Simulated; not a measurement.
**GaH4+ (singlet): r2SCAN0, wB97M-V, HSE06 over a scan of the scale of all distances, cc-pVDZ**

Aim: run GaH4+ (singlet) with these functionals over a scan of the scale of all distances, and hold them against the top wave-function level at the same points.

Method: cc-pVDZ, all electrons in the functionals; program: unnamed code, Gaussian basis.

The runs, in order: r2SCAN0, wB97M-V, HSE06, at 0.880; 1.000; 1.115; 1.309; 1.496; 1.735; 1.998; 2.358.

13 further runs of the same task are left out: 6 for a known fault of the program, 7 that didn't finish.

## (1) What is computed

The geometry derives from a PBE0/def2-TZVP stationary point (not a proven minimum). All distances are scaled together. No spin-orbit coupling is included. The filled d shell of Ga may be among the frozen orbitals whatever the setting's name suggests; the logs give the count.

5 atoms, charge 1, spin multiplicity 1.

Atoms are counted from 1 here; the program's logs count them from 0.

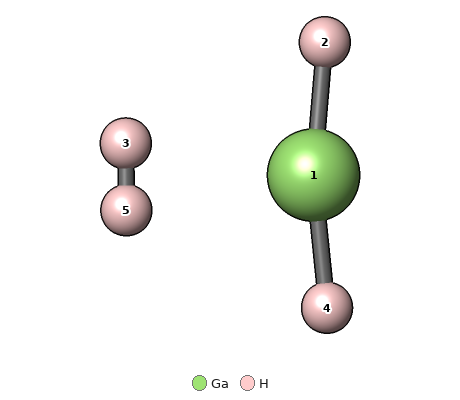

The geometry (gallium green, hydrogen pink); atoms are numbered from 1 in the order of the file.

No dispersion term is added; wB97M-V holds VV10 nonlocal correlation. HSE06 is the plane-wave form.

The geometry shown and the zero of energy belong to the point 1.000. The yardstick, FCI, and other wave-function levels (R restricted, U unrestricted, valence and pair active spaces) come from earlier runs.

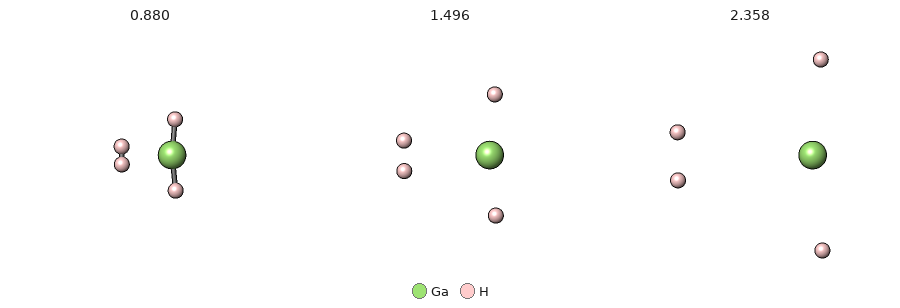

Three points of the scan; sticks are drawn by distance.

## (2) r2SCAN0, 0.880

File in.yaml:

```yaml
crystal:
  periodic: [false, false, false]
  atoms:
    - {symbol: Ga, position_ang: [0.000000, 0.000000, -0.048570]}
    - {symbol: H, position_ang: [0.000000, 1.338192, -0.174165]}
    - {symbol: H, position_ang: [0.000000, 0.336619, 1.854064]}
    - {symbol: H, position_ang: [0.000000, -1.338192, -0.174165]}
    - {symbol: H, position_ang: [0.000000, -0.336619, 1.854064]}
basis:
  gaussian: {orbitals: cc-pVDZ}
total_charge: 1
hamiltonian: {xc: {name: r2SCAN0}}
```

The run is started by

```sh
> dft run in.yaml --threads 1 --pin off --events-out ev --progress --plain --max-ram 2393MiB
```

Log, shortened:

```text
Functional definition: r2SCAN0
  name "r2SCAN0"
  cite "Bursch, Neugebauer, Ehlert & Grimme, J. Chem. Phys. 156, 134105 (2022) doi:10.1063/5.0086040"
  cite "Furness, Kaplan, Ning, Perdew & Sun, J. Phys. Chem. Lett. 11, 8208 (2020) doi:10.1021/acs.jpclett.0c02405"
  cite "Furness, Kaplan, Ning, Perdew & Sun, J. Phys. Chem. Lett. 11, 9248 (2020) doi:10.1021/acs.jpclett.0c03077"
  parent r2scan
[...]
492 factors; integrals over basis functions are off by at most 1.1e-3 eV
[...]
mean field -52430.74661077 eV, -1926.7943991095 hartree, gradient 6.0e-6 eV, S^2 0.000000; 0 other end points of the search recorded, 0 dependent functions left out
reference -52430.74661921 eV, -1926.7943994196 hartree; 17, 17 occupied and 30, 30 virtual orbitals, 492 factors
Total energy: -52430.74661921 eV, -1926.7943994196 hartree
```

It took 1.5 s on 1 thread of Arm Neoverse V2, shared host.

## (3) r2SCAN0, 1.000

File in.yaml:

```yaml
crystal:
  periodic: [false, false, false]
  atoms:
    - {symbol: Ga, position_ang: [0.000000, 0.000000, -0.055194]}
    - {symbol: H, position_ang: [0.000000, 1.520673, -0.197915]}
    - {symbol: H, position_ang: [0.000000, 0.382522, 2.106890]}
    - {symbol: H, position_ang: [0.000000, -1.520673, -0.197915]}
    - {symbol: H, position_ang: [0.000000, -0.382522, 2.106890]}
basis:
  gaussian: {orbitals: cc-pVDZ}
total_charge: 1
hamiltonian: {xc: {name: r2SCAN0}}
```

Same command.

Log, shortened:

```text
Functional definition: r2SCAN0
  name "r2SCAN0"
  cite "Bursch, Neugebauer, Ehlert & Grimme, J. Chem. Phys. 156, 134105 (2022) doi:10.1063/5.0086040"
  cite "Furness, Kaplan, Ning, Perdew & Sun, J. Phys. Chem. Lett. 11, 8208 (2020) doi:10.1021/acs.jpclett.0c02405"
  cite "Furness, Kaplan, Ning, Perdew & Sun, J. Phys. Chem. Lett. 11, 9248 (2020) doi:10.1021/acs.jpclett.0c03077"
  parent r2scan
[...]
492 factors; integrals over basis functions are off by at most 1.5e-3 eV
[...]
mean field -52431.73044558 eV, -1926.8305543716 hartree, gradient 9.4e-6 eV, S^2 0.000000; 0 other end points of the search recorded, 0 dependent functions left out
reference -52431.73045402 eV, -1926.8305546820 hartree; 17, 17 occupied and 30, 30 virtual orbitals, 492 factors
Total energy: -52431.73045402 eV, -1926.8305546820 hartree
```

Wall time 1.4 s (1 thread of Arm Neoverse V2, shared host).

## (4) r2SCAN0, 1.115

File in.yaml:

```yaml
crystal:
  periodic: [false, false, false]
  atoms:
    - {symbol: Ga, position_ang: [0.000000, 0.000000, -0.061541]}
    - {symbol: H, position_ang: [0.000000, 1.695550, -0.220675]}
    - {symbol: H, position_ang: [0.000000, 0.426512, 2.349183]}
    - {symbol: H, position_ang: [0.000000, -1.695550, -0.220675]}
    - {symbol: H, position_ang: [0.000000, -0.426512, 2.349183]}
basis:
  gaussian: {orbitals: cc-pVDZ}
total_charge: 1
hamiltonian: {xc: {name: r2SCAN0}}
```

Launched as before.

Log, shortened:

```text
Functional definition: r2SCAN0
  name "r2SCAN0"
  cite "Bursch, Neugebauer, Ehlert & Grimme, J. Chem. Phys. 156, 134105 (2022) doi:10.1063/5.0086040"
  cite "Furness, Kaplan, Ning, Perdew & Sun, J. Phys. Chem. Lett. 11, 8208 (2020) doi:10.1021/acs.jpclett.0c02405"
  cite "Furness, Kaplan, Ning, Perdew & Sun, J. Phys. Chem. Lett. 11, 9248 (2020) doi:10.1021/acs.jpclett.0c03077"
  parent r2scan
[...]
494 factors; integrals over basis functions are off by at most 1.0e-3 eV
[...]
mean field -52431.14656988 eV, -1926.8090973353 hartree, gradient 9.5e-6 eV, S^2 0.000000; 0 other end points of the search recorded, 0 dependent functions left out
reference -52431.14657840 eV, -1926.8090976487 hartree; 17, 17 occupied and 30, 30 virtual orbitals, 494 factors
Total energy: -52431.14657840 eV, -1926.8090976487 hartree
```

Wall time 1.4 s (1 thread of Arm Neoverse V2, shared host).

From 1.000: +56.3 kJ/mol.

## (5) r2SCAN0, 1.309

File in.yaml:

```yaml
crystal:
  periodic: [false, false, false]
  atoms:
    - {symbol: Ga, position_ang: [0.000000, 0.000000, -0.072248]}
    - {symbol: H, position_ang: [0.000000, 1.990561, -0.259070]}
    - {symbol: H, position_ang: [0.000000, 0.500721, 2.757919]}
    - {symbol: H, position_ang: [0.000000, -1.990561, -0.259070]}
    - {symbol: H, position_ang: [0.000000, -0.500721, 2.757919]}
basis:
  gaussian: {orbitals: cc-pVDZ}
total_charge: 1
magnetization: {spin_polarized: true, initial_magnetization: 0}
hamiltonian: {xc: {name: r2SCAN0}}
```

Same command.

Log, shortened:

```text
Functional definition: r2SCAN0
  name "r2SCAN0"
  cite "Bursch, Neugebauer, Ehlert & Grimme, J. Chem. Phys. 156, 134105 (2022) doi:10.1063/5.0086040"
  cite "Furness, Kaplan, Ning, Perdew & Sun, J. Phys. Chem. Lett. 11, 8208 (2020) doi:10.1021/acs.jpclett.0c02405"
  cite "Furness, Kaplan, Ning, Perdew & Sun, J. Phys. Chem. Lett. 11, 9248 (2020) doi:10.1021/acs.jpclett.0c03077"
  parent r2scan
[...]
495 factors; integrals over basis functions are off by at most 1.2e-3 eV
[...]
mean field -52428.89442288 eV, -1926.7263324598 hartree, gradient 3.0e-5 eV, S^2 0.167298; 4 other end points of the search recorded, 0 dependent functions left out
reference -52428.89443327 eV, -1926.7263328416 hartree; 17, 17 occupied and 30, 30 virtual orbitals, 495 factors
Total energy: -52428.89443327 eV, -1926.7263328416 hartree
```

It took 6.5 s on 1 thread of Arm Neoverse V2, shared host.

From the report: ⟨S²⟩ of the determinant 0.167 (pure singlet: 0.00).

From 1.000: +273.6 kJ/mol.

## (6) r2SCAN0, 1.496

File in.yaml:

```yaml
crystal:
  periodic: [false, false, false]
  atoms:
    - {symbol: Ga, position_ang: [0.000000, 0.000000, -0.082570]}
    - {symbol: H, position_ang: [0.000000, 2.274927, -0.296080]}
    - {symbol: H, position_ang: [0.000000, 0.572253, 3.151908]}
    - {symbol: H, position_ang: [0.000000, -2.274927, -0.296080]}
    - {symbol: H, position_ang: [0.000000, -0.572253, 3.151908]}
basis:
  gaussian: {orbitals: cc-pVDZ}
total_charge: 1
magnetization: {spin_polarized: true, initial_magnetization: 0}
hamiltonian: {xc: {name: r2SCAN0}}
```

Launched as before.

Log, shortened:

```text
Functional definition: r2SCAN0
  name "r2SCAN0"
  cite "Bursch, Neugebauer, Ehlert & Grimme, J. Chem. Phys. 156, 134105 (2022) doi:10.1063/5.0086040"
  cite "Furness, Kaplan, Ning, Perdew & Sun, J. Phys. Chem. Lett. 11, 8208 (2020) doi:10.1021/acs.jpclett.0c02405"
  cite "Furness, Kaplan, Ning, Perdew & Sun, J. Phys. Chem. Lett. 11, 9248 (2020) doi:10.1021/acs.jpclett.0c03077"
  parent r2scan
[...]
497 factors; integrals over basis functions are off by at most 1.3e-3 eV
[...]
mean field -52427.15100682 eV, -1926.6622631012 hartree, gradient 2.0e-5 eV, S^2 0.793487; 5 other end points of the search recorded, 0 dependent functions left out
reference -52427.15101774 eV, -1926.6622635028 hartree; 17, 17 occupied and 30, 30 virtual orbitals, 497 factors
Total energy: -52427.15101774 eV, -1926.6622635028 hartree
```

Wall time 7 s (1 thread of Arm Neoverse V2, shared host).

From the report: ⟨S²⟩ of the determinant 0.793 (pure singlet: 0.00). The determinant is far from a pure spin state, so its energy mixes those of several spin states (harmless only where they are near-degenerate, as at dissociation).

From 1.000: +441.8 kJ/mol.

## (7) r2SCAN0, 1.735

File in.yaml:

```yaml
crystal:
  periodic: [false, false, false]
  atoms:
    - {symbol: Ga, position_ang: [0.000000, 0.000000, -0.095761]}
    - {symbol: H, position_ang: [0.000000, 2.638368, -0.343382]}
    - {symbol: H, position_ang: [0.000000, 0.663676, 3.655455]}
    - {symbol: H, position_ang: [0.000000, -2.638368, -0.343382]}
    - {symbol: H, position_ang: [0.000000, -0.663676, 3.655455]}
basis:
  gaussian: {orbitals: cc-pVDZ}
total_charge: 1
magnetization: {spin_polarized: true, initial_magnetization: 0}
hamiltonian: {xc: {name: r2SCAN0}}
```

The command is unchanged.

Log, shortened:

```text
Functional definition: r2SCAN0
  name "r2SCAN0"
  cite "Bursch, Neugebauer, Ehlert & Grimme, J. Chem. Phys. 156, 134105 (2022) doi:10.1063/5.0086040"
  cite "Furness, Kaplan, Ning, Perdew & Sun, J. Phys. Chem. Lett. 11, 8208 (2020) doi:10.1021/acs.jpclett.0c02405"
  cite "Furness, Kaplan, Ning, Perdew & Sun, J. Phys. Chem. Lett. 11, 9248 (2020) doi:10.1021/acs.jpclett.0c03077"
  parent r2scan
[...]
497 factors; integrals over basis functions are off by at most 8.1e-4 eV
[...]
mean field -52425.62630253 eV, -1926.6062312521 hartree, gradient 2.0e-5 eV, S^2 0.971240; 6 other end points of the search recorded, 0 dependent functions left out
reference -52425.62631448 eV, -1926.6062316914 hartree; 17, 17 occupied and 30, 30 virtual orbitals, 497 factors
Total energy: -52425.62631448 eV, -1926.6062316914 hartree
```

It took 7.5 s on 1 thread of Arm Neoverse V2, shared host.

From the report: ⟨S²⟩ of the determinant 0.971 (pure singlet: 0.00). The determinant is far from a pure spin state, so its energy mixes those of several spin states (harmless only where they are near-degenerate, as at dissociation).

From 1.000: +589.0 kJ/mol.

## (8) r2SCAN0, 1.998

File in.yaml:

```yaml
crystal:
  periodic: [false, false, false]
  atoms:
    - {symbol: Ga, position_ang: [0.000000, 0.000000, -0.110277]}
    - {symbol: H, position_ang: [0.000000, 3.038305, -0.395433]}
    - {symbol: H, position_ang: [0.000000, 0.764279, 4.209567]}
    - {symbol: H, position_ang: [0.000000, -3.038305, -0.395433]}
    - {symbol: H, position_ang: [0.000000, -0.764279, 4.209567]}
basis:
  gaussian: {orbitals: cc-pVDZ}
total_charge: 1
magnetization: {spin_polarized: true, initial_magnetization: 0}
hamiltonian: {xc: {name: r2SCAN0}}
```

The command is unchanged.

Log, shortened:

```text
Functional definition: r2SCAN0
  name "r2SCAN0"
  cite "Bursch, Neugebauer, Ehlert & Grimme, J. Chem. Phys. 156, 134105 (2022) doi:10.1063/5.0086040"
  cite "Furness, Kaplan, Ning, Perdew & Sun, J. Phys. Chem. Lett. 11, 8208 (2020) doi:10.1021/acs.jpclett.0c02405"
  cite "Furness, Kaplan, Ning, Perdew & Sun, J. Phys. Chem. Lett. 11, 9248 (2020) doi:10.1021/acs.jpclett.0c03077"
  parent r2scan
[...]
497 factors; integrals over basis functions are off by at most 1.3e-3 eV
[...]
mean field -52424.50854390 eV, -1926.5651543800 hartree, gradient 3.4e-5 eV, S^2 1.320794; 8 other end points of the search recorded, 0 dependent functions left out
reference -52424.50855752 eV, -1926.5651548806 hartree; 17, 17 occupied and 30, 30 virtual orbitals, 497 factors
Total energy: -52424.50855752 eV, -1926.5651548806 hartree
```

Run time: 12 s. Hardware: 1 thread of Arm Neoverse V2, shared host.

From the report: ⟨S²⟩ of the determinant 1.321 (pure singlet: 0.00). The determinant is far from a pure spin state, so its energy mixes those of several spin states (harmless only where they are near-degenerate, as at dissociation).

From 1.000: +696.8 kJ/mol.

## (9) r2SCAN0, 2.358

File in.yaml:

```yaml
crystal:
  periodic: [false, false, false]
  atoms:
    - {symbol: Ga, position_ang: [0.000000, 0.000000, -0.130147]}
    - {symbol: H, position_ang: [0.000000, 3.585747, -0.466683]}
    - {symbol: H, position_ang: [0.000000, 0.901987, 4.968047]}
    - {symbol: H, position_ang: [0.000000, -3.585747, -0.466683]}
    - {symbol: H, position_ang: [0.000000, -0.901987, 4.968047]}
basis:
  gaussian: {orbitals: cc-pVDZ}
total_charge: 1
magnetization: {spin_polarized: true, initial_magnetization: 0}
hamiltonian: {xc: {name: r2SCAN0}}
```

Launched as before.

Log, shortened:

```text
Functional definition: r2SCAN0
  name "r2SCAN0"
  cite "Bursch, Neugebauer, Ehlert & Grimme, J. Chem. Phys. 156, 134105 (2022) doi:10.1063/5.0086040"
  cite "Furness, Kaplan, Ning, Perdew & Sun, J. Phys. Chem. Lett. 11, 8208 (2020) doi:10.1021/acs.jpclett.0c02405"
  cite "Furness, Kaplan, Ning, Perdew & Sun, J. Phys. Chem. Lett. 11, 9248 (2020) doi:10.1021/acs.jpclett.0c03077"
  parent r2scan
[...]
494 factors; integrals over basis functions are off by at most 1.2e-3 eV
[...]
mean field -52423.72305847 eV, -1926.5362883229 hartree, gradient 3.4e-5 eV, S^2 1.628970; 8 other end points of the search recorded, 0 dependent functions left out
reference -52423.72307400 eV, -1926.5362888938 hartree; 17, 17 occupied and 30, 30 virtual orbitals, 494 factors
Total energy: -52423.72307400 eV, -1926.5362888938 hartree
```

It took 9 s on 1 thread of Arm Neoverse V2, shared host.

From the report: ⟨S²⟩ of the determinant 1.629 (pure singlet: 0.00). The determinant is far from a pure spin state, so its energy mixes those of several spin states (harmless only where they are near-degenerate, as at dissociation).

From 1.000: +772.6 kJ/mol.

## (10) wB97M-V, 0.880

File in.yaml:

```yaml
crystal:
  periodic: [false, false, false]
  atoms:
    - {symbol: Ga, position_ang: [0.000000, 0.000000, -0.048570]}
    - {symbol: H, position_ang: [0.000000, 1.338192, -0.174165]}
    - {symbol: H, position_ang: [0.000000, 0.336619, 1.854064]}
    - {symbol: H, position_ang: [0.000000, -1.338192, -0.174165]}
    - {symbol: H, position_ang: [0.000000, -0.336619, 1.854064]}
basis:
  gaussian: {orbitals: cc-pVDZ}
total_charge: 1
hamiltonian: {xc: {name: wB97M-V}}
output: {orbitals: {seedname: orbitals}}
```

Same command.

Log, shortened:

```text
Functional definition: wB97M-V
  name "wB97M-V"
  cite "Mardirossian & Head-Gordon, J. Chem. Phys. 144, 214110 (2016) doi:10.1063/1.4952647"
  cite "Becke, J. Chem. Phys. 107, 8554 (1997) doi:10.1063/1.475007"
  cite "Vydrov & Van Voorhis, J. Chem. Phys. 133, 244103 (2010) doi:10.1063/1.3521275"
  # Of w^i u^j: cxij and so on, Table III.
[...]
  gx(w, u) = 1 - cx + cx01*u + cx10*w
[...]
492 factors; integrals over basis functions are off by at most 1.1e-3 eV
161 factors; integrals over basis functions are off by at most 8.6e-6 eV
[...]
mean field -52428.48791822 eV, -1926.7113936890 hartree, gradient 1.9e-5 eV, S^2 0.000000; 0 other end points of the search recorded, 0 dependent functions left out
reference -52428.48796104 eV, -1926.7113952628 hartree; 17, 17 occupied and 30, 30 virtual orbitals, 492 factors
Total energy: -52428.48796104 eV, -1926.7113952628 hartree
```

Wall time 2.8 s (1 thread of Arm Neoverse V2, shared host).

## (11) wB97M-V, 1.000

File in.yaml:

```yaml
crystal:
  periodic: [false, false, false]
  atoms:
    - {symbol: Ga, position_ang: [0.000000, 0.000000, -0.055194]}
    - {symbol: H, position_ang: [0.000000, 1.520673, -0.197915]}
    - {symbol: H, position_ang: [0.000000, 0.382522, 2.106890]}
    - {symbol: H, position_ang: [0.000000, -1.520673, -0.197915]}
    - {symbol: H, position_ang: [0.000000, -0.382522, 2.106890]}
basis:
  gaussian: {orbitals: cc-pVDZ}
total_charge: 1
hamiltonian: {xc: {name: wB97M-V}}
output: {forces: true, orbitals: {seedname: orbitals}}
```

Launched as before.

Log, shortened:

```text
Functional definition: wB97M-V
  name "wB97M-V"
  cite "Mardirossian & Head-Gordon, J. Chem. Phys. 144, 214110 (2016) doi:10.1063/1.4952647"
  cite "Becke, J. Chem. Phys. 107, 8554 (1997) doi:10.1063/1.475007"
  cite "Vydrov & Van Voorhis, J. Chem. Phys. 133, 244103 (2010) doi:10.1063/1.3521275"
  # Of w^i u^j: cxij and so on, Table III.
[...]
  gx(w, u) = 1 - cx + cx01*u + cx10*w
[...]
Atom 1 at     0.000000     1.520673    -0.197915 Å, force    -0.000000    -0.050434    -0.006245 eV/Å
Atom 2 at     0.000000     0.382522     2.106890 Å, force     0.000000     0.302477     0.043383 eV/Å
Atom 3 at     0.000000    -1.520673    -0.197915 Å, force     0.000000     0.050434    -0.006245 eV/Å
Atom 4 at     0.000000    -0.382522     2.106890 Å, force     0.000000    -0.302477     0.043383 eV/Å
Dipole moment:    -0.000000     0.000000     0.222817 e Å
```

Run time: 3.3 s. Hardware: 1 thread of Arm Neoverse V2, shared host.

## (12) wB97M-V, 1.115

File in.yaml:

```yaml
crystal:
  periodic: [false, false, false]
  atoms:
    - {symbol: Ga, position_ang: [0.000000, 0.000000, -0.061541]}
    - {symbol: H, position_ang: [0.000000, 1.695550, -0.220675]}
    - {symbol: H, position_ang: [0.000000, 0.426512, 2.349183]}
    - {symbol: H, position_ang: [0.000000, -1.695550, -0.220675]}
    - {symbol: H, position_ang: [0.000000, -0.426512, 2.349183]}
basis:
  gaussian: {orbitals: cc-pVDZ}
total_charge: 1
hamiltonian: {xc: {name: wB97M-V}}
output: {orbitals: {seedname: orbitals}}
```

Same command.

Log:

```text
Functional definition: wB97M-V
  name "wB97M-V"
  cite "Mardirossian & Head-Gordon, J. Chem. Phys. 144, 214110 (2016) doi:10.1063/1.4952647"
  cite "Becke, J. Chem. Phys. 107, 8554 (1997) doi:10.1063/1.475007"
  cite "Vydrov & Van Voorhis, J. Chem. Phys. 133, 244103 (2010) doi:10.1063/1.3521275"
  # Of w^i u^j: cxij and so on, Table III.
  parameter omega = 0.3/bohr
  parameter cx = 0.15
  parameter cx01 = 1.007
  parameter cx10 = 0.259
  parameter css00 = 0.443
  parameter css04 = -1.437
  parameter css10 = -4.535
  parameter css20 = -3.390
  parameter css43 = 4.278
  parameter cos00 = 1.000
  parameter cos10 = 1.358
  parameter cos20 = 2.924
  parameter cos21 = -8.812
  parameter cos60 = -1.390
  parameter cos61 = 9.142
  parameter b = 6.0
  parameter c = 0.01
  gx(w, u) = 1 - cx + cx01*u + cx10*w
  gss(w, u) = css00 + css04*u^4 + css10*w + css20*w^2 + css43*w^4*u^3
  gos(w, u) = cos00 + cos10*w + (cos20 + cos21*u)*w^2 + (cos60 + cos61*u)*w^6
  exchange = spin_sum(e_x_unif_sr(omega)*gx(b97_w, b97_u_x)) + cx*exact_x_sr(omega) + exact_x_lr(omega)
  correlation = spin_sum(e_c_pw_mod_same_spin*gss(b97_w, b97_u_same))
      + integral(e_c_pw_mod_opposite_spin*gos(b97_w_opposite, b97_u_opposite)) + vv10(b, c)
494 factors; integrals over basis functions are off by at most 1.0e-3 eV
162 factors; integrals over basis functions are off by at most 1.5e-5 eV
mean field evaluation 1: about -52428.7534 eV, gradient 7.1e0 eV
mean field evaluation 2: about -52428.9735 eV, gradient 1.8e0 eV
mean field evaluation 4: about -52428.9849 eV, gradient 5.8e-1 eV
mean field evaluation 8: about -52429.0033 eV, gradient 1.1e-2 eV
mean field -52429.00326594 eV, -1926.7303323683 hartree, gradient 1.6e-5 eV, S^2 0.000000; 0 other end points of the search recorded, 0 dependent functions left out
reference -52429.00330901 eV, -1926.7303339514 hartree; 17, 17 occupied and 30, 30 virtual orbitals, 494 factors
Total energy: -52429.00330901 eV, -1926.7303339514 hartree
```

Wall time 3 s (1 thread of Arm Neoverse V2, shared host).

From 1.000: +51.1 kJ/mol.

[end of part 1 of 3]
